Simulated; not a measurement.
# BSiF (triplet): correlated methods under varied settings

Aim: run BSiF (triplet) at one geometry under a spread of methods and options, and see what each costs and gives.

Method: the settings change from run to run; program: unnamed code, Gaussian basis.

32 further runs of the same task are left out: 2 for a known fault of the program, 12 that didn't finish, 18 set aside as unsound or not needed. Runs told in other sessions of the task aren't counted.

## (1) The geometry

The geometry is a PBE0/def2-TZVP stationary point (not a proven minimum).

3 atoms, charge 0, spin multiplicity 3.

Atoms are counted from 1 here; the program's logs count them from 0.

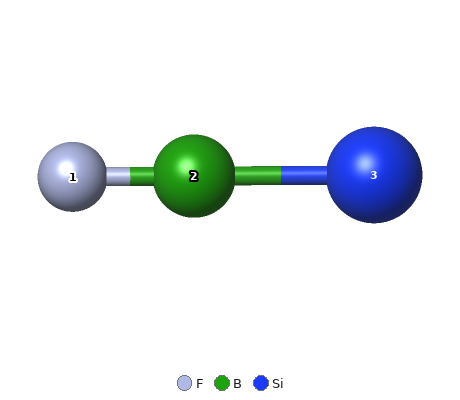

The geometry (fluorine light blue, boron green, silicon blue); atoms are numbered from 1 in the order of the file.

## (2) CCSD on UHF/cc-pVDZ

File in.yaml:

```yaml
crystal:
  periodic: [false, false, false]
  atoms:
    - {symbol: F, position_ang: [0.000000, 0.000000, 1.485424]}
    - {symbol: B, position_ang: [0.000000, 0.000000, 0.205103]}
    - {symbol: Si, position_ang: [0.000000, 0.000000, -1.690526]}
basis:
  gaussian: {orbitals: cc-pVDZ}
magnetization: {spin_polarized: true, initial_magnetization: 2}
correlation: {method: ccsd, electrons: valence}
output: {forces: true}
```

Command:

```console
> dft run in.yaml --threads 1 --pin off --events-out ev --progress --plain --max-ram 2393MiB
```

Log:

```text
Functional definition: HF
  name "HF"
  cite "Fock, Z. Phys. 61, 126 (1930) doi:10.1007/BF01340294"
  parent pbe
  exchange = exact_x
  correlation = 0
445 factors; integrals over basis functions are off by at most 1.1e-3 eV
mean field evaluation 1: about -11237.5958 eV, gradient 1.4e1 eV
mean field evaluation 2: about -11237.6666 eV, gradient 1.4e1 eV
mean field evaluation 4: about -11238.7934 eV, gradient 2.1e0 eV
mean field evaluation 8: about -11238.8589 eV, gradient 3.1e-1 eV
mean field evaluation 16: about -11238.8612 eV, gradient 3.9e-6 eV
mean field evaluation 32: about -11236.4586 eV, gradient 8.3e-1 eV
mean field evaluation 64: about -11236.6291 eV, gradient 5.5e-1 eV
mean field evaluation 96: about -11236.6400 eV, gradient 5.5e-2 eV
mean field -11238.86116002 eV, -413.0205296569 hartree, gradient 3.9e-6 eV, S^2 2.026216; 1 other end points of the search recorded, 0 dependent functions left out
determinant -11238.86116002 eV, -413.0205296569 hartree, with singles and doubles -11248.03220208 eV, -413.3575592365 hartree
determinant -11236.64022851 eV, -412.9389119293 hartree, with singles and doubles -11245.70340259 eV, -413.2719774337 hartree
7 core orbitals not correlated: weight in the atoms' cores, before any rotation towards them, 1.000 or more for the frozen orbitals, at most 0.000 for the correlated occupied ones
reference -11238.86116002 eV, -413.0205296569 hartree; 8, 6 occupied and 31, 33 virtual orbitals, 445 factors
second order -8.49060257 eV of doubles, -0.00000000 eV of singles
cycle   1  -9.17143372 eV  change   -3.9e-4 eV  update   8.7e-4
cycle   2  -9.17143209 eV  change    1.6e-6 eV  update   5.4e-4
cycle   3  -9.17146957 eV  change   -3.7e-5 eV  update   2.8e-4
cycle   4  -9.17151946 eV  change   -5.0e-5 eV  update   6.2e-5
cycle   5  -9.17162374 eV  change   -1.0e-4 eV  update   2.2e-5
cycle   6  -9.17164917 eV  change   -2.5e-5 eV  update   5.7e-6
cycle   7  -9.17164750 eV  change    1.7e-6 eV  update   2.2e-6
cycle   8  -9.17164518 eV  change    2.3e-6 eV  update   8.6e-7
the calculation of the forces begins
Total energy: -11248.03280519 eV, -413.3575814004 hartree
Atom 0 at     0.000000     0.000000     1.485424 Å, force     0.000000     0.000000     0.974021 eV/Å
Atom 1 at     0.000000     0.000000     0.205103 Å, force    -0.000000     0.000000    -0.372221 eV/Å
Atom 2 at     0.000000     0.000000    -1.690526 Å, force    -0.000000     0.000000    -0.601800 eV/Å
Dipole moment:     0.000000    -0.000000     0.249861 e Å
```

Wall time 7.5 s (1 thread of Arm Neoverse N1, shared host).

From the report: ⟨S²⟩ of the determinant 2.026 (pure triplet: 2.00); correlation -9.1716 eV; T1 0.019; largest double amplitude 0.08.

## (3) CISD/cc-pVDZ

File in.yaml:

```yaml
crystal:
  periodic: [false, false, false]
  atoms:
    - {symbol: F, position_ang: [0.000000, 0.000000, 1.485424]}
    - {symbol: B, position_ang: [0.000000, 0.000000, 0.205103]}
    - {symbol: Si, position_ang: [0.000000, 0.000000, -1.690526]}
basis:
  gaussian: {orbitals: cc-pVDZ, point_charges: [{charge: -0.50, position_ang: [4.004, 0.704, -0.718]}]}
magnetization: {spin_polarized: false, initial_magnetization: 2}
correlation: {active_space: {ras: {orbitals: [6, 2, 31], electrons: 14, max_holes: 2, max_particles: 2}, fixed_orbitals: true}}
accuracy: high
```

Same command.

Log:

```text
Functional definition: HF
  name "HF"
  cite "Fock, Z. Phys. 61, 126 (1930) doi:10.1007/BF01340294"
  parent pbe
  exchange = exact_x
  correlation = 0
882 factors; integrals over basis functions are off by at most 3.6e-9 eV
mean field evaluation 1: about -11237.6258 eV, gradient 2.0e1 eV
mean field evaluation 2: about -11237.6700 eV, gradient 2.0e1 eV
mean field evaluation 4: about -11238.7600 eV, gradient 2.1e0 eV
mean field evaluation 8: about -11238.7939 eV, gradient 2.4e-1 eV
mean field evaluation 16: about -11238.7948 eV, gradient 1.7e-8 eV
mean field -11238.79480655 eV, -413.0180912118 hartree, gradient 1.9e-8 eV, S^2 2.000000; 0 other end points of the search recorded, 0 dependent functions left out
reference -11238.79480655 eV, -413.0180912118 hartree; 15, 13 occupied and 31, 33 virtual orbitals, 882 factors
state -11247.22394554 eV, -413.3278563563 hartree
Total energy: -11247.22394554 eV, -413.3278563563 hartree
```

It took 9.5 s on 1 thread of Arm Neoverse N1, shared host.

From the report: 300,051 determinants.

## (4) HF (UHF)/6-31G*

File in.yaml:

```yaml
crystal:
  periodic: [false, false, false]
  atoms:
    - {symbol: F, position_ang: [0.000000, 0.000000, 1.485424]}
    - {symbol: B, position_ang: [0.000000, 0.000000, 0.205103]}
    - {symbol: Si, position_ang: [0.000000, 0.000000, -1.690526]}
basis:
  gaussian: {orbitals: "6-31G*"}
magnetization: {spin_polarized: true, initial_magnetization: 2}
hamiltonian: {xc: hf}
accuracy: high
scf: {lower_state_search: full}
output: {orbitals: {seedname: orbitals}}
```

Same command.

Log:

```text
Functional definition: HF
  name "HF"
  cite "Fock, Z. Phys. 61, 126 (1930) doi:10.1007/BF01340294"
  parent pbe
  exchange = exact_x
  correlation = 0
861 factors; integrals over basis functions are off by at most 3.9e-9 eV
mean field evaluation 1: about -11236.9759 eV, gradient 1.4e1 eV
mean field evaluation 2: about -11237.0071 eV, gradient 1.4e1 eV
mean field evaluation 4: about -11238.1412 eV, gradient 2.2e0 eV
mean field evaluation 8: about -11238.1966 eV, gradient 3.4e-1 eV
mean field evaluation 16: about -11238.1989 eV, gradient 3.1e-7 eV
mean field evaluation 32: about -11238.1960 eV, gradient 1.7e-1 eV
mean field evaluation 64: about -11237.7288 eV, gradient 4.0e0 eV
mean field evaluation 96: about -11236.0156 eV, gradient 3.0e-2 eV
mean field evaluation 128: about -11238.1243 eV, gradient 1.2e0 eV
mean field -11238.19888887 eV, -412.9961916412 hartree, gradient 2.1e-8 eV, S^2 2.024576; 6 other end points of the search recorded, 0 dependent functions left out
reference -11238.19888887 eV, -412.9961916412 hartree; 15, 13 occupied and 34, 36 virtual orbitals, 861 factors
Total energy: -11238.19888887 eV, -412.9961916412 hartree
```

Wall time 3.5 s (1 thread of Arm Neoverse N1, shared host).

From the report: ⟨S²⟩ of the determinant 2.025 (pure triplet: 2.00).

## (5) MP2 on UHF/def2-SVP

Edit in.yaml of step 4 so:

```diff
@@ -7,7 +7,6 @@
 basis:
-  gaussian: {orbitals: "6-31G*"}
+  gaussian: {orbitals: def2-SVP}
 magnetization: {spin_polarized: true, initial_magnetization: 2}
-hamiltonian: {xc: hf}
+correlation: {method: mp2, electrons: outside_noble_gas}
 accuracy: high
-scf: {lower_state_search: full}
-output: {orbitals: {seedname: orbitals}}
+scf: {lower_state_search: off}
```

Same command.

Log:

```text
Functional definition: HF
  name "HF"
  cite "Fock, Z. Phys. 61, 126 (1930) doi:10.1007/BF01340294"
  parent pbe
  exchange = exact_x
  correlation = 0
these checks for a lower state are left out or cut short: stability, starts, cluster_reference, orbital_swaps, neighbouring_geometries, increment
819 factors; integrals over basis functions are off by at most 3.5e-9 eV
mean field evaluation 1: about -11232.1400 eV, gradient 1.4e1 eV
mean field evaluation 2: about -11232.1902 eV, gradient 1.4e1 eV
mean field evaluation 4: about -11233.3227 eV, gradient 2.1e0 eV
mean field evaluation 8: about -11233.3844 eV, gradient 3.0e-1 eV
mean field evaluation 16: about -11233.3865 eV, gradient 1.1e-6 eV
mean field -11233.38647758 eV, -412.8193387881 hartree, gradient 3.8e-8 eV, S^2 2.027165; 0 other end points of the search recorded, 0 dependent functions left out
7 core orbitals not correlated: weight in the atoms' cores, before any rotation towards them, 1.000 or more for the frozen orbitals, at most 0.000 for the correlated occupied ones
reference -11233.38647758 eV, -412.8193387881 hartree; 8, 6 occupied and 31, 33 virtual orbitals, 819 factors
second order -8.39449007 eV of doubles, -0.00000000 eV of singles
Total energy: -11241.78096764 eV, -413.1278306081 hartree
Checks for a lower state left out: stability, starts, cluster_reference, orbital_swaps, neighbouring_geometries, increment
```

Run time: 0.91 s. Hardware: 1 thread of Arm Neoverse N1, shared host.

From the report: ⟨S²⟩ of the determinant 2.027 (pure triplet: 2.00).

## (6) CCSD(T)/cc-pVDZ

File in.yaml:

```yaml
crystal:
  periodic: [false, false, false]
  atoms:
    - {symbol: F, position_ang: [0.000000, 0.000000, 1.485424]}
    - {symbol: B, position_ang: [0.000000, 0.000000, 0.205103]}
    - {symbol: Si, position_ang: [0.000000, 0.000000, -1.690526]}
basis:
  gaussian: {orbitals: cc-pVDZ}
magnetization: {spin_polarized: false, initial_magnetization: 2}
hamiltonian: {xc: {name: r2SCAN}}
correlation: {method: ccsd_t, electrons: valence}
```

Same command.

Log:

```text
Functional definition: r2SCAN
  name "r2SCAN"
  cite "Furness, Kaplan, Ning, Perdew & Sun, J. Phys. Chem. Lett. 11, 8208 (2020) doi:10.1021/acs.jpclett.0c02405"
  cite "Furness, Kaplan, Ning, Perdew & Sun, J. Phys. Chem. Lett. 11, 9248 (2020) doi:10.1021/acs.jpclett.0c03077"
  parent r2scan
  parameter k0 = 0.174
  parameter k1 = 0.065
  parameter a1 = 4.9479
  exchange = r2scan_x(k0 = k0, k1 = k1, a1 = a1)
  correlation = r2scan_c
445 factors; integrals over basis functions are off by at most 1.1e-3 eV
mean field evaluation 1: about -11265.8997 eV, gradient 1.9e1 eV
mean field evaluation 2: about -11265.9017 eV, gradient 1.9e1 eV
mean field evaluation 4: about -11266.5228 eV, gradient 5.5e0 eV
mean field evaluation 8: about -11266.6308 eV, gradient 3.4e-1 eV
mean field evaluation 16: about -11266.6313 eV, gradient 2.0e-6 eV
mean field -11266.63130161 eV, -414.0410635373 hartree, gradient 2.1e-6 eV, S^2 2.000000; 0 other end points of the search recorded, 0 dependent functions left out
mean field evaluation 32: about -11238.8612 eV, gradient 2.1e-4 eV
7 core orbitals not correlated: weight in the atoms' cores, before any rotation towards them, 1.000 or more for the frozen orbitals, at most 0.000 for the correlated occupied ones
reference -11238.30736518 eV, -413.0001780719 hartree; 8, 6 occupied and 31, 33 virtual orbitals, 445 factors
second order -9.04718747 eV of doubles, -0.35287252 eV of singles
cycle   1  -9.24405225 eV  change    1.4e-1 eV  update   1.0e-1
cycle   2  -9.54737924 eV  change   -3.0e-1 eV  update   4.1e-2
cycle   3  -9.62566994 eV  change   -7.8e-2 eV  update   1.2e-2
cycle   4  -9.62799188 eV  change   -2.3e-3 eV  update   3.1e-3
cycle   5  -9.62766111 eV  change    3.3e-4 eV  update   1.1e-3
cycle   6  -9.62770939 eV  change   -4.8e-5 eV  update   3.5e-4
cycle   7  -9.62763942 eV  change    7.0e-5 eV  update   1.4e-4
cycle   8  -9.62761914 eV  change    2.0e-5 eV  update   6.2e-5
cycle   9  -9.62764995 eV  change   -3.1e-5 eV  update   2.4e-5
cycle  10  -9.62764943 eV  change    5.2e-7 eV  update   8.3e-6
perturbative correction -0.32062158 eV, -0.0117826257 hartree
Total energy: -11248.25563618 eV, -413.3657702882 hartree
```

Run time: 6.5 s. Hardware: 1 thread of Arm Neoverse N1, shared host.

From the report: correlation -9.9483 eV; T1 0.017; largest double amplitude 0.08. The orbitals are Kohn-Sham ones, so correlation energy and T1 don't compare with those on Hartree-Fock orbitals.

[end of part 1 of 2]
